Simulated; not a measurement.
# Heat capacity of ZnS from its phonons

ZnS in the cubic space group F4̄3m, a = 5.390 Å. The phonons behind the curve were computed with r²SCAN from displaced atoms in supercells that cover a 6 × 6 × 6 mesh of wavevectors (a plane-wave cutoff of 500 eV and 6 × 6 × 6 k-points for the unit cell), at the computed lattice constants.

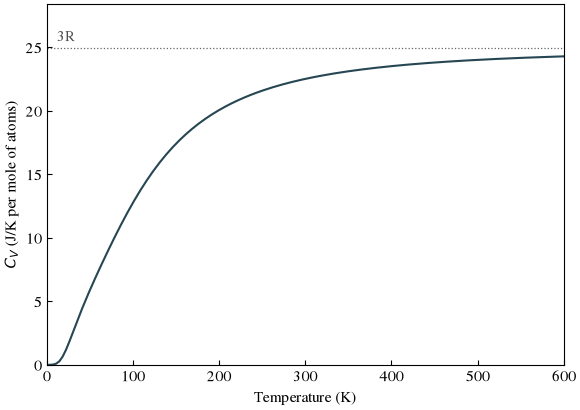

At 300 K the heat capacity is 22.5 J/K per mole of atoms, 90 % of the classical 3R = 24.9. Half of 3R is reached at 98 K and 90 % at 296 K. The highest phonon frequency is 341 cm⁻¹, which corresponds to 490 K: far below that temperature the stiffest modes are hardly excited. All of this is harmonic, at constant volume.

Run time: 4.3 min on 1 × NVIDIA GB200 (shared by up to 2 runs) with 18 threads of Arm Neoverse V2, shared host (finite-displacement phonons and thermal conductivity, r2SCAN, ZnS, 2 atoms in the unit cell, k-mesh 6×6×6, cutoff 500 eV, q-mesh 6×6×6, third-order supercell 3×3×3, dense mesh 19×19×19).
